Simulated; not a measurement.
# Molecular dynamics, with input and output: C5H4OS (part 1 of 2)

C5H4OS, computed with RKS BLYP-d4/def2-SVP.

The geometry comes from this level: PBE0-D4/def2-TZVP. Figures and captions count atoms from 1; the log counts them from 0 in places.

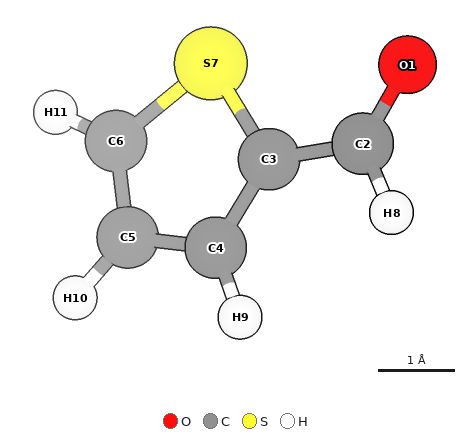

Figure 1. The starting structure (ball-and-stick view, seen at an oblique angle; atoms are numbered from 1 in the order of the input). Bond lengths as drawn: C–C 1.37 to 1.45 Å, C–H 1.08 to 1.11 Å, C–O 1.21 Å and C–S 1.70 to 1.72 Å.

## Input
```yaml
crystal:
  periodic: [false, false, false]
  atoms:
    - {symbol: O, position_ang: [0.450438, -2.981227, 0.623519]}
    - {symbol: C, position_ang: [0.350345, -1.853256, 1.040683]}
    - {symbol: C, position_ang: [0.114561, -0.678969, 0.220764]}
    - {symbol: C, position_ang: [-0.005639, 0.619339, 0.655295]}
    - {symbol: C, position_ang: [-0.230926, 1.525121, -0.397363]}
    - {symbol: C, position_ang: [-0.277357, 0.893664, -1.611431]}
    - {symbol: S, position_ang: [-0.050077, -0.784424, -1.483347]}
    - {symbol: H, position_ang: [0.435821, -1.630523, 2.125006]}
    - {symbol: H, position_ang: [0.067994, 0.896285, 1.699556]}
    - {symbol: H, position_ang: [-0.353724, 2.592284, -0.272260]}
    - {symbol: H, position_ang: [-0.436135, 1.344703, -2.579922]}
basis:
  gaussian: {orbitals: def2-SVP}
hamiltonian: {xc: {name: BLYP}, dispersion: d4}
md: {timestep: 2 fs, n_steps: 50, ensemble: nvt_langevin, temperature: 1500, initial_velocities: maxwell_boltzmann, friction: 0.01, seed: 142}
```

Command:
```bash
dft run in.yaml --threads 4 --pin off --events-out ev --progress --plain --max-ram 10444MiB
```

## Output
```
Functional definition: BLYP
  name "BLYP"
  cite "Becke, Phys. Rev. A 38, 3098 (1988) doi:10.1103/PhysRevA.38.3098"
  cite "Lee, Yang & Parr, Phys. Rev. B 37, 785 (1988) doi:10.1103/PhysRevB.37.785"
  parameter beta = 0.0042
  parameter a = 0.04918
  parameter b = 0.132
  parameter c = 0.2533
  parameter d = 0.349
  exchange = b88_x(beta = beta)
  correlation = lyp_c(a = a, b = b, c = c, d = d)
1370 factors; their error is unknown
mean field evaluation 1: about -18101.8543 eV, gradient 8.4e1 eV
mean field evaluation 2: about -18049.1587 eV, gradient 1.7e2 eV
mean field evaluation 4: about -18118.7158 eV, gradient 2.9e1 eV
mean field evaluation 8: about -18120.6059 eV, gradient 1.9e-1 eV
mean field evaluation 16: about -18120.5215 eV, gradient 1.4e-3 eV
mean field -18120.52147984 eV, -665.9168818535 hartree, gradient 1.9e-5 eV, S^2 0.000000; 0 other end points of the search recorded, 0 dependent functions left out
the calculation of the forces begins
reference -18120.52177655 eV, -665.9168927575 hartree; 29, 29 occupied and 93, 93 virtual orbitals, 1370 factors
md step     0: t =     0.00 fs  T =  1363.6 K  F+E_penalty+E_count = -18121.25640633 eV  E_kin = 1.938900 eV  (33 SCF iters)
these checks for a lower state are left out or cut short: starts, cluster_reference, orbital_swaps, neighbouring_geometries, increment
1370 factors; their error is unknown
mean field -18120.16732262 eV, -665.9038668158 hartree, gradient 1.6e-5 eV, S^2 0.000000; 0 other end points of the search recorded, 0 dependent functions left out
the calculation of the forces begins
reference -18120.16762120 eV, -665.9038777883 hartree; 29, 29 occupied and 93, 93 virtual orbitals, 1370 factors
md step     1: t =     2.00 fs  T =  1076.4 K  F+E_penalty+E_count = -18120.89924027 eV  E_kin = 1.530493 eV  (32 SCF iters, 9 dispersion substeps)
[... from here on the SCF iterations and repeated set-up lines of each step are left out, up to the last step ...]
md step     2: t =     4.00 fs  T =  1008.9 K  F+E_penalty+E_count = -18120.56742758 eV  E_kin = 1.434520 eV  (33 SCF iters, 9 dispersion substeps)
md step     3: t =     6.00 fs  T =   992.6 K  F+E_penalty+E_count = -18120.50613244 eV  E_kin = 1.411349 eV  (33 SCF iters, 9 dispersion substeps)
md step     4: t =     8.00 fs  T =  1032.1 K  F+E_penalty+E_count = -18120.20410389 eV  E_kin = 1.467450 eV  (34 SCF iters, 9 dispersion substeps)
md step     5: t =    10.00 fs  T =  1093.8 K  F+E_penalty+E_count = -18120.39475980 eV  E_kin = 1.555267 eV  (34 SCF iters, 9 dispersion substeps)
md step     6: t =    12.00 fs  T =   832.3 K  F+E_penalty+E_count = -18120.03926162 eV  E_kin = 1.183394 eV  (34 SCF iters, 9 dispersion substeps)
md step     7: t =    14.00 fs  T =   618.1 K  F+E_penalty+E_count = -18119.94035866 eV  E_kin = 0.878828 eV  (35 SCF iters, 9 dispersion substeps)
md step     8: t =    16.00 fs  T =   617.1 K  F+E_penalty+E_count = -18120.06525764 eV  E_kin = 0.877430 eV  (34 SCF iters, 9 dispersion substeps)
md step     9: t =    18.00 fs  T =   673.2 K  F+E_penalty+E_count = -18120.14352097 eV  E_kin = 0.957142 eV  (35 SCF iters, 9 dispersion substeps)
md step    10: t =    20.00 fs  T =   765.2 K  F+E_penalty+E_count = -18120.32046414 eV  E_kin = 1.087988 eV  (35 SCF iters, 9 dispersion substeps)
md step    11: t =    22.00 fs  T =   726.1 K  F+E_penalty+E_count = -18120.12344986 eV  E_kin = 1.032363 eV  (34 SCF iters, 9 dispersion substeps)
md step    12: t =    24.00 fs  T =   625.8 K  F+E_penalty+E_count = -18119.90272471 eV  E_kin = 0.889861 eV  (35 SCF iters, 9 dispersion substeps)
md step    13: t =    26.00 fs  T =   624.4 K  F+E_penalty+E_count = -18119.85829085 eV  E_kin = 0.887852 eV  (35 SCF iters, 9 dispersion substeps)
md step    14: t =    28.00 fs  T =   877.3 K  F+E_penalty+E_count = -18120.19880022 eV  E_kin = 1.247420 eV  (34 SCF iters, 9 dispersion substeps)
md step    15: t =    30.00 fs  T =   841.3 K  F+E_penalty+E_count = -18120.19190534 eV  E_kin = 1.196170 eV  (33 SCF iters, 9 dispersion substeps)
md step    16: t =    32.00 fs  T =   836.4 K  F+E_penalty+E_count = -18120.12999034 eV  E_kin = 1.189205 eV  (34 SCF iters, 9 dispersion substeps)
md step    17: t =    34.00 fs  T =   696.1 K  F+E_penalty+E_count = -18119.97284585 eV  E_kin = 0.989785 eV  (34 SCF iters, 9 dispersion substeps)
md step    18: t =    36.00 fs  T =   716.5 K  F+E_penalty+E_count = -18119.93222874 eV  E_kin = 1.018776 eV  (33 SCF iters, 9 dispersion substeps)
md step    19: t =    38.00 fs  T =   875.6 K  F+E_penalty+E_count = -18120.08775562 eV  E_kin = 1.245050 eV  (35 SCF iters, 9 dispersion substeps)
md step    20: t =    40.00 fs  T =  1046.5 K  F+E_penalty+E_count = -18120.27211124 eV  E_kin = 1.487996 eV  (33 SCF iters, 9 dispersion substeps)
md step    21: t =    42.00 fs  T =   872.2 K  F+E_penalty+E_count = -18120.40863317 eV  E_kin = 1.240148 eV  (33 SCF iters, 9 dispersion substeps)
md step    22: t =    44.00 fs  T =   802.7 K  F+E_penalty+E_count = -18120.10825612 eV  E_kin = 1.141261 eV  (32 SCF iters, 9 dispersion substeps)
md step    23: t =    46.00 fs  T =   919.8 K  F+E_penalty+E_count = -18120.36944658 eV  E_kin = 1.307768 eV  (33 SCF iters, 9 dispersion substeps)
md step    24: t =    48.00 fs  T =   934.0 K  F+E_penalty+E_count = -18120.50364951 eV  E_kin = 1.328048 eV  (33 SCF iters, 9 dispersion substeps)
md step    25: t =    50.00 fs  T =   885.9 K  F+E_penalty+E_count = -18120.39453512 eV  E_kin = 1.259600 eV  (33 SCF iters, 9 dispersion substeps)
md step    26: t =    52.00 fs  T =   958.7 K  F+E_penalty+E_count = -18120.52424356 eV  E_kin = 1.363077 eV  (34 SCF iters, 9 dispersion substeps)
md step    27: t =    54.00 fs  T =   790.2 K  F+E_penalty+E_count = -18120.05883428 eV  E_kin = 1.123625 eV  (33 SCF iters, 9 dispersion substeps)
md step    28: t =    56.00 fs  T =   808.1 K  F+E_penalty+E_count = -18120.12503989 eV  E_kin = 1.148963 eV  (34 SCF iters, 9 dispersion substeps)
md step    29: t =    58.00 fs  T =   911.1 K  F+E_penalty+E_count = -18120.49977606 eV  E_kin = 1.295396 eV  (32 SCF iters, 9 dispersion substeps)
md step    30: t =    60.00 fs  T =   773.5 K  F+E_penalty+E_count = -18120.24447569 eV  E_kin = 1.099875 eV  (33 SCF iters, 9 dispersion substeps)
md step    31: t =    62.00 fs  T =  1066.3 K  F+E_penalty+E_count = -18120.63136956 eV  E_kin = 1.516093 eV  (34 SCF iters, 9 dispersion substeps)
md step    32: t =    64.00 fs  T =  1136.8 K  F+E_penalty+E_count = -18120.48746873 eV  E_kin = 1.616322 eV  (35 SCF iters, 9 dispersion substeps)
md step    33: t =    66.00 fs  T =  1010.3 K  F+E_penalty+E_count = -18120.21982633 eV  E_kin = 1.436446 eV  (35 SCF iters, 9 dispersion substeps)
md step    34: t =    68.00 fs  T =  1020.5 K  F+E_penalty+E_count = -18120.30506492 eV  E_kin = 1.451056 eV  (35 SCF iters, 9 dispersion substeps)
md step    35: t =    70.00 fs  T =   885.9 K  F+E_penalty+E_count = -18119.97817113 eV  E_kin = 1.259613 eV  (35 SCF iters, 9 dispersion substeps)
md step    36: t =    72.00 fs  T =   892.8 K  F+E_penalty+E_count = -18120.03119950 eV  E_kin = 1.269419 eV  (35 SCF iters, 9 dispersion substeps)
md step    37: t =    74.00 fs  T =  1073.1 K  F+E_penalty+E_count = -18120.17170523 eV  E_kin = 1.525839 eV  (34 SCF iters, 9 dispersion substeps)
md step    38: t =    76.00 fs  T =   856.3 K  F+E_penalty+E_count = -18119.91369286 eV  E_kin = 1.217548 eV  (32 SCF iters, 9 dispersion substeps)
md step    39: t =    78.00 fs  T =   941.2 K  F+E_penalty+E_count = -18119.91404269 eV  E_kin = 1.338304 eV  (34 SCF iters, 9 dispersion substeps)
md step    40: t =    80.00 fs  T =  1051.5 K  F+E_penalty+E_count = -18120.26868678 eV  E_kin = 1.495087 eV  (36 SCF iters, 9 dispersion substeps)
md step    41: t =    82.00 fs  T =   860.3 K  F+E_penalty+E_count = -18120.16817303 eV  E_kin = 1.223284 eV  (33 SCF iters, 9 dispersion substeps)
md step    42: t =    84.00 fs  T =  1110.4 K  F+E_penalty+E_count = -18120.52421824 eV  E_kin = 1.578828 eV  (33 SCF iters, 9 dispersion substeps)
md step    43: t =    86.00 fs  T =  1241.6 K  F+E_penalty+E_count = -18120.29045557 eV  E_kin = 1.765366 eV  (34 SCF iters, 9 dispersion substeps)
md step    44: t =    88.00 fs  T =  1117.5 K  F+E_penalty+E_count = -18119.96917367 eV  E_kin = 1.588861 eV  (34 SCF iters, 9 dispersion substeps)
md step    45: t =    90.00 fs  T =  1306.8 K  F+E_penalty+E_count = -18120.13329987 eV  E_kin = 1.858079 eV  (34 SCF iters, 9 dispersion substeps)
md step    46: t =    92.00 fs  T =  1042.2 K  F+E_penalty+E_count = -18119.86761726 eV  E_kin = 1.481900 eV  (34 SCF iters, 9 dispersion substeps)
md step    47: t =    94.00 fs  T =  1123.4 K  F+E_penalty+E_count = -18119.91774866 eV  E_kin = 1.597308 eV  (33 SCF iters, 9 dispersion substeps)
md step    48: t =    96.00 fs  T =  1050.4 K  F+E_penalty+E_count = -18119.67287798 eV  E_kin = 1.493545 eV  (33 SCF iters, 9 dispersion substeps)
md step    49: t =    98.00 fs  T =  1123.4 K  F+E_penalty+E_count = -18119.90220789 eV  E_kin = 1.597340 eV  (34 SCF iters, 9 dispersion substeps)
these checks for a lower state are left out or cut short: starts, cluster_reference, orbital_swaps, neighbouring_geometries, increment
1370 factors; their error is unknown
mean field evaluation 416: about -18118.8222 eV, gradient 9.6e0 eV
mean field -18119.02272574 eV, -665.8618036562 hartree, gradient 1.5e-5 eV, S^2 0.000000; 0 other end points of the search recorded, 0 dependent functions left out
the calculation of the forces begins
reference -18119.02302090 eV, -665.8618145031 hartree; 29, 29 occupied and 93, 93 virtual orbitals, 1370 factors
1370 factors; their error is unknown
mean field -18119.02272574 eV, -665.8618036562 hartree, gradient 1.6e-5 eV, S^2 0.000000; 1 other end points of the search recorded, 0 dependent functions left out
the calculation of the forces begins
reference -18119.02302090 eV, -665.8618145031 hartree; 29, 29 occupied and 93, 93 virtual orbitals, 1370 factors
md step    50: t =   100.00 fs  T =  1089.0 K  F+E_penalty+E_count = -18119.76514164 eV  E_kin = 1.548442 eV  (34 SCF iters, 9 dispersion substeps)
```

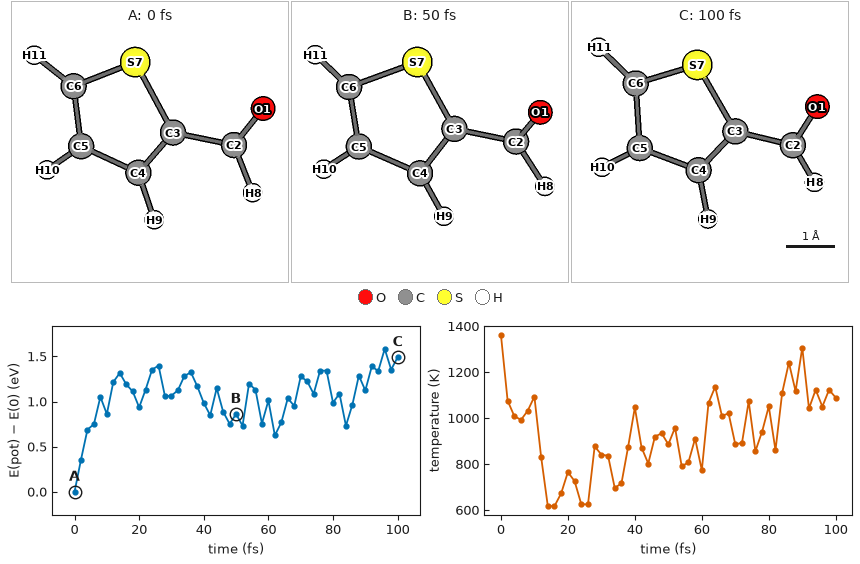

Figure 2. Frames of the molecular dynamics (ball-and-stick, seen at a tilt) above the curves, on which the letters mark them. The trajectory kept here has 51 frames over 100 fs. The temperature starts at 1364 K, ranges from 617 to 1364 K and averages 1005 K over the second half. The potential energy ends 1.491 eV above its first value. After an unweighted best fit of the last frame on the first, the root-mean-square displacement is 0.14 Å, and H8 has moved furthest (0.28 Å).

```
Total energy: -18119.76543680 eV, -665.8890977842 hartree
Atom 0 at    -0.139152    -2.915472     0.419422 Å, force     0.131580    -0.030582     1.082834 eV/Å
Atom 1 at    -0.095018    -1.791097     0.956203 Å, force    -0.290000    -3.889086    -4.088314 eV/Å
Atom 2 at     0.129771    -0.676692     0.171548 Å, force     0.540086    -2.255885    -1.211416 eV/Å
Atom 3 at     0.460975     0.496366     0.584198 Å, force     0.987773     7.934230     4.183998 eV/Å
Atom 4 at     0.714888     1.505741    -0.376779 Å, force    -0.797009     1.129710    -2.511483 eV/Å
Atom 5 at     0.486602     0.968996    -1.653139 Å, force     1.461528    -1.654368     0.113939 eV/Å
Atom 6 at     0.370701    -0.794196    -1.472910 Å, force    -0.844273    -0.299421    -3.596818 eV/Å
Atom 7 at    -0.401052    -1.568076     1.889616 Å, force    -1.001293     0.423699     4.794809 eV/Å
Atom 8 at     0.446982     0.916929     1.615725 Å, force    -0.079547    -0.917662     0.068839 eV/Å
Atom 9 at     0.851533     2.626626    -0.338719 Å, force     0.055109    -1.020985     0.809821 eV/Å
Atom 10 at     0.692095     1.261984    -2.696751 Å, force    -0.163955     0.580351     0.353790 eV/Å
Dipole moment:     0.105009     0.729767     0.034767 e Å
```

## Trajectory as extended XYZ (Å, eV, eV/Å), 19 of the 51 frames kept, from step=0 to step=50
```
11
Properties=species:S:1:pos:R:3:forces:R:3 step=0 time_fs=0.0 energy=-18121.25641 temperature=1363.6
O     0.4504   -2.9812    0.6235    0.1421  -1.5820  -0.5700
C     0.3503   -1.8533    1.0407   -0.0766   0.7248   0.1541
C     0.1146   -0.6790    0.2208    0.1080  -0.4168   0.5255
C    -0.0056    0.6193    0.6553   -0.0142   0.5008   0.4673
C    -0.2309    1.5251   -0.3974   -0.0316   0.5245   0.3447
C    -0.2774    0.8937   -1.6114   -0.1002   0.2917  -0.6043
S    -0.0501   -0.7844   -1.4833    0.0467  -1.2103  -1.0287
H     0.4358   -1.6305    2.1250    0.0393   0.2196   0.6448
H     0.0680    0.8963    1.6996    0.0391   0.1325   0.5317
H    -0.3537    2.5923   -0.2723   -0.0659   0.5673   0.0643
H    -0.4361    1.3447   -2.5799   -0.0867   0.2478  -0.5294
11
Properties=species:S:1:pos:R:3:forces:R:3 step=3 time_fs=6.0 energy=-18120.50613 temperature=992.6
O     0.4613   -2.9714    0.6084    0.2661  -2.4602  -0.7595
C     0.2153   -1.8969    1.0862    0.2197   0.9644   1.2135
C     0.1089   -0.7323    0.2346   -0.4803   3.5274   0.4092
C     0.0092    0.6773    0.5814    0.5909  -3.0191   4.7957
C    -0.1874    1.6141   -0.4054    0.1188  -0.7390   0.6726
C    -0.3167    0.8725   -1.5652    0.5373   2.7462  -2.6963
S    -0.0018   -0.8055   -1.5070   -0.3972  -0.4568  -0.1808
H     0.1251   -1.8128    2.2450   -0.0786   0.5795  -0.8944
H     0.0983    0.8852    1.7195   -0.1381   0.0273  -1.5633
H    -0.1277    2.6787   -0.1216   -0.3839  -0.0443  -0.8914
H    -0.3160    1.4984   -2.4949   -0.2548  -1.1255  -0.1054
11
Properties=species:S:1:pos:R:3:forces:R:3 step=6 time_fs=12.0 energy=-18120.03926 temperature=832.3
O     0.4671   -3.0091    0.5806   -1.5187   2.7265   2.4733
C     0.0778   -1.9115    1.1432    1.8655  -1.8822  -3.8582
C     0.0706   -0.6970    0.2734    0.0683   0.0165  -0.4731
C     0.0642    0.6573    0.5933   -0.5428   0.2974   0.3319
C    -0.1436    1.6924   -0.3815    0.2870  -3.7336  -1.1967
C    -0.3282    0.8882   -1.5605    1.5457   3.2383  -3.3599
S     0.0492   -0.8250   -1.5430   -0.9752   0.7615   1.5152
H    -0.2504   -1.7573    2.1962    0.1037  -0.3322   0.2576
H     0.1695    0.8992    1.6021    0.1889   0.5710   2.3684
H     0.0298    2.7794   -0.2355   -0.5079  -0.4993  -0.2886
H    -0.2565    1.3941   -2.6583   -0.5145  -1.1639   2.2302
```

Time and hardware: the run behind this (11 atoms in its input) needed 27 s (wall time) on 4 threads of AMD EPYC 9R45. The host was shared, and the program was a development build.
